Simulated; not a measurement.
## CH₄OSi: single-point calculation

- system: CH₄OSi
- method: RKS wB97M-V/def2-TZVPP

The geometry comes from this level: PBE0-D4/def2-TZVP.

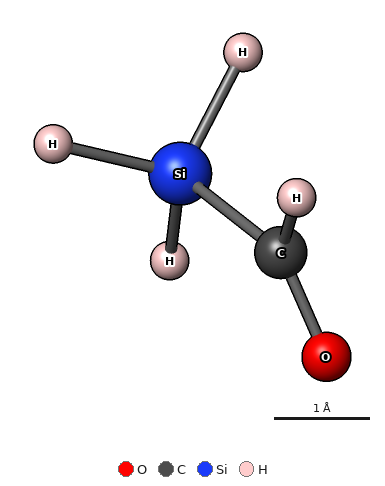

Figure 1. The structure as given in the input (ball-and-stick view, seen at a tilt). Bond lengths as drawn: C–H 1.12 Å, C–O 1.20 Å, C–Si 1.93 Å and H–Si 1.48 to 1.49 Å.

Input
```yaml
crystal:
  periodic: [false, false, false]
  atoms:
    - {symbol: O, position_ang: [-1.421597, -1.219422, -0.860940]}
    - {symbol: C, position_ang: [-0.649922, -0.931433, 0.016870]}
    - {symbol: Si, position_ang: [0.446813, 0.652475, -0.024394]}
    - {symbol: H, position_ang: [-0.553811, -1.604836, 0.903883]}
    - {symbol: H, position_ang: [0.175023, 1.412162, -1.266066]}
    - {symbol: H, position_ang: [0.133033, 1.462104, 1.182829]}
    - {symbol: H, position_ang: [1.870460, 0.228951, 0.047819]}
basis:
  gaussian: {orbitals: def2-TZVPP}
hamiltonian: {xc: {name: wB97M-V}}
```

Hardware: 2 threads of Intel Xeon, 31 GiB of memory available, shared host.

Command:
```bash
dft run in.yaml --threads 2 --pin off --events-out ev --progress --plain --max-ram 4352MiB
```

What the program printed
```
Functional definition: wB97M-V
  name "wB97M-V"
  cite "Mardirossian & Head-Gordon, J. Chem. Phys. 144, 214110 (2016) doi:10.1063/1.4952647"
  cite "Becke, J. Chem. Phys. 107, 8554 (1997) doi:10.1063/1.475007"
  cite "Vydrov & Van Voorhis, J. Chem. Phys. 133, 244103 (2010) doi:10.1063/1.3521275"
  # Of w^i u^j: cxij and so on, Table III.
  parameter omega = 0.3/bohr
  parameter cx = 0.15
  parameter cx01 = 1.007
  parameter cx10 = 0.259
  parameter css00 = 0.443
  parameter css04 = -1.437
  parameter css10 = -4.535
  parameter css20 = -3.390
  parameter css43 = 4.278
  parameter cos00 = 1.000
  parameter cos10 = 1.358
  parameter cos20 = 2.924
  parameter cos21 = -8.812
  parameter cos60 = -1.390
  parameter cos61 = 9.142
  parameter b = 6.0
  parameter c = 0.01
  gx(w, u) = 1 - cx + cx01*u + cx10*w
  gss(w, u) = css00 + css04*u^4 + css10*w + css20*w^2 + css43*w^4*u^3
  gos(w, u) = cos00 + cos10*w + (cos20 + cos21*u)*w^2 + (cos60 + cos61*u)*w^6
  exchange = spin_sum(e_x_unif_sr(omega)*gx(b97_w, b97_u_x)) + cx*exact_x_sr(omega) + exact_x_lr(omega)
  correlation = spin_sum(e_c_pw_mod_same_spin*gss(b97_w, b97_u_same))
      + integral(e_c_pw_mod_opposite_spin*gos(b97_w_opposite, b97_u_opposite)) + vv10(b, c)
858 factors; their error is unknown
202 factors; integrals over basis functions are off by at most 1.1e-5 eV
mean field evaluation 1: about -11022.5581 eV, gradient 3.9e1 eV
mean field evaluation 2: about -11020.6021 eV, gradient 5.5e1 eV
mean field evaluation 4: about -11025.4211 eV, gradient 1.9e0 eV
mean field evaluation 8: about -11025.4375 eV, gradient 8.3e-2 eV
mean field evaluation 16: about -11025.4403 eV, gradient 4.7e-5 eV
mean field -11025.44025307 eV, -405.1774559884 hartree, gradient 4.7e-5 eV, S^2 0.000000; 0 other end points of the search recorded, 0 dependent functions left out
reference -11025.44029766 eV, -405.1774576273 hartree; 16, 16 occupied and 144, 144 virtual orbitals, 858 factors
Total energy: -11025.44029766 eV, -405.1774576273 hartree
```

Results in brief

- outcome: converged
- total energy: −11025.4403 eV
- SCF solution under orbital rotations: stable
- wall time: 2.7 s (CPU time 5.1 s)
- peak memory: 0.36 GiB
